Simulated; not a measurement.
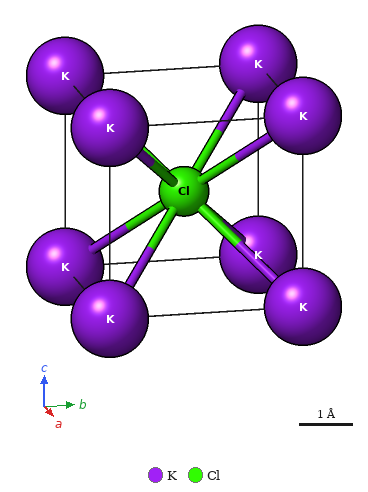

Fig. 1: The structure (ball-and-stick view of the cell of the calculation, seen slightly off an axis).

**KCl: GW calculation**

System: KCl (Pm-3m, 2 atoms in the cell).
Method: DFT, LDA, plane waves, PAW, no spin polarisation.

The structure derives from an entry of the Crystallography Open Database. The geometry comes from this level: r2SCAN. It belongs to a series of runs on one base structure; here: G0W0 settings.

Input
```yaml
crystal:
  lattice:
    - [3.7708085932, 0.0, 0.0]
    - [0.0, 3.7708085932, 0.0]
    - [0.0, 0.0, 3.7708085932]
  atoms:
    - { symbol: K, position: [0.0, 0.0, 0.0] }
    - { symbol: Cl, position: [0.5, 0.5, 0.5] }
kpoints:
  mp_grid: { grid: [2, 2, 2] }
hamiltonian:
  xc: lda
scf:
  occupations: { method: fixed }
gw:
  n_empty_bands: 15
  ecut_chi: 60
  qp_bands: [v1, c1]
  qp_kpoints: band_edges
  screening: { model: contour_deformation }
```

Machine: 4 threads of Arm Neoverse N1, 60 GiB of memory available, shared host.

Launch command:
```bash
dft run input.yaml --threads 4 --pin off --max-ram 3686MiB --backend cpu --events-out ev --progress --plain --runs-dir out
```

What the program printed
```
Engine: dft, aarch64-unknown-linux-gnu
Pseudopotentials: kind: paw
Pseudopotential: K, paw, valence charge 9, recommended cutoff 420 eV (normal), K.paw
Pseudopotential: Cl, paw, valence charge 7, recommended cutoff 420 eV (normal), Cl.paw
Functional definition: SPW92
  exchange = slater_x
  correlation = pw_c
Crystal: 2 atoms, lattice volume = 53.617 Å³
Basis set: ecut = 420 eV, 1021 PW (Γ)
Bands: 12, of which v1, the nominal top of the filled ones, is band 8 counted from 1 (7 counted from 0)
Symmetry: 48 space group operations
Space group: Pm-3m (ITA 221), of the structure as read, at distance tolerance 3.8e-5 Å
k-points: 4 of 8
Non-local potential: K, projectors of the file, l = 0: 3, l = 1: 2, l = 2: 2
Non-local potential: Cl, projectors of the file, l = 0: 2, l = 1: 2, l = 2: 2
PAW form: soft (Blöchl's): semilocal exchange-correlation on the pseudo side does not see the compensation charge
PAW frozen core: K, regenerated for the run's functional, and the local potential with it (the file was generated under x = pbe(κ = 0.804, μ = 0.2195149727645171), c = pbe(β = 0.06672455060314922))
PAW frozen core: Cl, regenerated for the run's functional, and the local potential with it (the file was generated under x = pbe(κ = 0.804, μ = 0.2195149727645171), c = pbe(β = 0.06672455060314922))
PAW one-centre angular grid: K, 110 points (default); XC on 64 Gauss nodes
PAW one-centre angular grid: Cl, 110 points (default); XC on 64 Gauss nodes
Initial density: superposition of atomic densities (neutral atoms: chi_scale 0, normalization atom), corrected by the library's trained network
Initial wavefunctions: pseudopotential atomic-orbital guess
Functional: x = slater, c = lda
SCF iter   1: F=—  HF=-2543.929659 eV  |F-HF|=—  |Δ(HF+E_count)|=         —  Δρ=5.44e-3  dr2=7.41e-3  ethr=1.77e-3  ⟨swp⟩=4.0  Hψ=251  notcnv=0  defer=7
preconditioner: auto → none  [insulator: Δε(μ)=4.455 eV  Ē_g=14.837 eV  n_scr=6 (ndim 8)  ℏωp=19.0 eV  f_vac=0.007  ε∞_Penn≈2.6]
SCF iter   2: F=—  HF=-2543.926970 eV  |F-HF|=—  |Δ(HF+E_count)|=   2.69e-3  Δρ=2.53e-3  dr2=1.44e-3  ethr=4.63e-5  ⟨swp⟩=2.5  Hψ=115  notcnv=0  defer=6
SCF iter   3: F=—  HF=-2543.926602 eV  |F-HF|=—  |Δ(HF+E_count)|=   3.68e-4  Δρ=7.23e-4  dr2=2.63e-4  ethr=8.97e-6  ⟨swp⟩=2.0  Hψ=68  notcnv=0  defer=6
SCF iter   4: F=—  HF=-2543.926506 eV  |F-HF|=—  |Δ(HF+E_count)|=   9.56e-5  Δρ=9.25e-5  dr2=2.27e-6  ethr=1.64e-6  ⟨swp⟩=2.0  Hψ=62  notcnv=0  defer=6
iter 5 did not close the SCF: its close was put off for the readings that it lacked (scf_convergence_deferred on its scf_iter line)
SCF iter   5: F=-2543.926506 eV  HF=-2543.926506 eV  |F-HF|=2.91e-9  |Δ(HF+E_count)|=   9.63e-8  Δρ=1.48e-5  dr2=6.85e-8  ethr=1.42e-8  ⟨swp⟩=2.5  Hψ=80  notcnv=0
SCF iter   6: F=-2543.926506 eV  HF=-2543.926506 eV  |F-HF|=1.98e-8  |Δ(HF+E_count)|=   2.18e-8  Δρ=5.76e-6  dr2=2.34e-8  ethr=4.28e-10  ⟨swp⟩=2.8  Hψ=228  notcnv=0
SCF 1 converged in 6 iterations: F = -2543.926506 eV  dr2 = 2.34e-8
  greatest PAW one-centre occupation: 0.985 electrons in one spin orbital (limit 2), on the K atom at site 0 (counted from 0), in its partial waves of l = 0
```

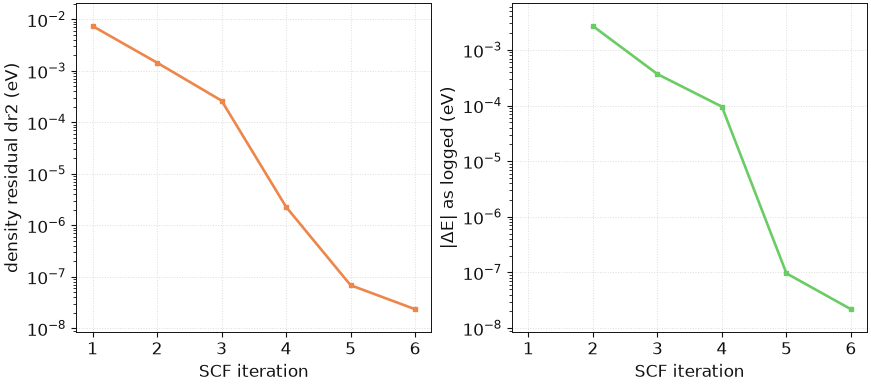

Fig. 2: Convergence of the self-consistent field: density residual dr2 and size of the energy change against the SCF iteration. The residual falls at every step.

```
NSCF: frozen V_eff on 4 k-points
G₀W₀ screening: q 1/4
G₀W₀ screening: q 2/4
G₀W₀ screening: q 3/4
G₀W₀ screening: q 4/4
G₀W₀ self-energy: k 1/4
G₀W₀ self-energy: k 2/4
G₀W₀ self-energy: k 3/4
G₀W₀ self-energy: k 4/4
SCF converged after 6 iterations
Free energy (F): -2543.926506 eV
Harris-Foulkes:  -2543.926506 eV  (|F-HF|=1.98e-8)
Internal energy: -2543.926506 eV  (E = F + TS)
E sigma→0 (E₀):  -2543.926506 eV
Fermi energy:    2.471490 eV
--- Per-component energies (eV) ---
  E_band       = -115.265267
  E_kinetic    = 415.858446
  E_local      = -740.072624  (includes V_loc(G=0)·N_el)
  E_nonlocal   = 45.489083
  E_hartree    = 238.954927
  E_xc         = -239.416265
  E_vxc        = -285.685788  (∫ρ·V_xc dr)
  E_paw        = -1367.995058  (= ΣΔE_a)
  E_vpaw       = -28.762479  (= ΣTr[D̂ρ^β])
  E_aug_tail   = 0.000096  (compensation charges beyond the density's cutoff)
  E_ewald      = -897.193102
  E_core_change = 0.447992  (= ΣΔE_core)
  E_smearing   = -0.000000  (= −TS)
  E_closure    = -0.000000  (closes the sum)
  Σ components = -2543.926506   (vs F -2543.926506, Δ=0.00e0)
--- Band table (eV) ---
  k-point 0: bands = ["-25.3897", "-10.1304", "-8.9559", "-8.9559", "-8.9559", "2.2426", "2.2426", "2.2426", "6.9295", "8.4985", "8.4985", "12.8361"]
  k-point 1: bands = ["-25.3637", "-10.3785", "-8.9163", "-8.9163", "-8.7387", "0.4271", "2.2146", "2.2146", "9.9109", "9.9147", "10.5663", "12.1661"]
  k-point 2: bands = ["-25.3399", "-9.8132", "-9.2367", "-9.2367", "-8.8864", "1.1229", "1.1229", "2.4715", "8.1500", "9.3642", "11.0296", "11.0296"]
  k-point 3: bands = ["-25.3173", "-9.6423", "-9.1663", "-9.1663", "-9.1663", "0.9387", "0.9387", "0.9387", "10.9061", "10.9061", "10.9061", "12.2055"]
--- G₀W₀: contour deformation, 5 samples at zero and on the imaginary axis and 1 off it, 8 q-points, 15 empty bands' worth ---
  eigenvalues of the whole cell's RPA ε∞ on this k-mesh (on a slab, of 1 + 4πα/V) = 3.1946, 3.1946, 3.1946; static W/v taken at q = 0 is 0.313028
  bands read: the sum over 23 bands ends inside a degenerate multiplet in 1 slot, whose members it reads at an even weight; the widest, k=0: bands 23 to 25 (counted from 1) at 1/3 each
  gw.qp_kpoints: band_edges: 4 of 4 stored k-points solved, in 1 pass; an edge of the gap read off the rows below is read off those points alone
    ik  band        ε_KS         Σx   Σc(E_QP)       V_xc       Z   E_QP_lin       E_QP  E_QP is
     0     8      2.2426   -21.1085     3.6260   -16.5898  0.7900     1.3382     1.3499  root
     0     9      6.9295    -5.1270    -3.3540   -10.1319  0.8391     8.6174     8.5803  root
     1     8      2.2146   -20.8880     3.6140   -16.3863  0.7899     1.3153     1.3269  root
     1     9      9.9109    -5.2642    -3.3465   -10.5167  0.8355    11.8718    11.8169  root
     2     8      2.4715   -21.3506     3.6426   -16.8405  0.7900     1.5931     1.6040  root
     2     9      8.1500    -4.0483    -3.2301    -9.2141  0.8410    10.1399    10.0857  root
     3     8      0.9387   -19.2644     3.5527   -14.6591  0.7862    -0.1317    -0.1138  root
     3     9     10.9061    -4.7083    -3.2104    -9.9320  0.8373    12.9825    12.9194  root
```

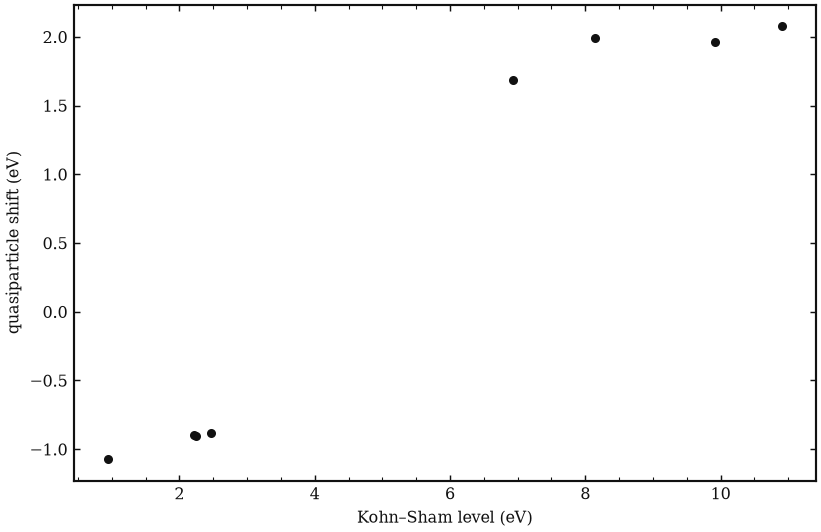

Fig. 3: Quasiparticle corrections (linearised) against the Kohn–Sham levels, for the bands and k-points computed. On this mesh the gap goes from 4.46 to 6.98 eV.

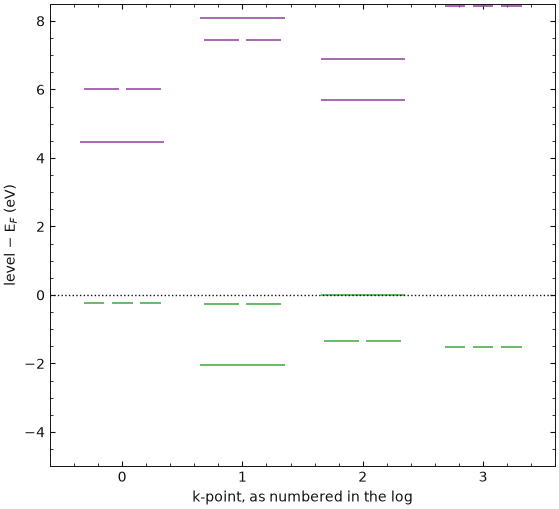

Fig. 4: Kohn–Sham levels near the Fermi level (dotted) at the few k-points that the log prints; levels within 0.02 eV of each other stand side by side. Among these points the highest filled and lowest empty levels are 4.46 eV apart, which is the gap on the mesh.

Summary

- outcome: converged
- space group (tolerance 0.01 Å): Pm-3m (221)
- electrons treated: 16
- free energy: −2543.9265 eV
- Fermi energy: 2.471 eV
- gap on the k-point mesh: 4.46 eV
- quasiparticle gap on the mesh: 6.98 eV
- wall time: 0.81 s (CPU time 1.8 s)
- peak memory: 0.33 GiB

Remarks

Settings chosen away from the usual ones: G0W0 settings. The GW levels are not extrapolated in basis or mesh. The k-point mesh is coarse for a cell of this size, so the results may not be converged.
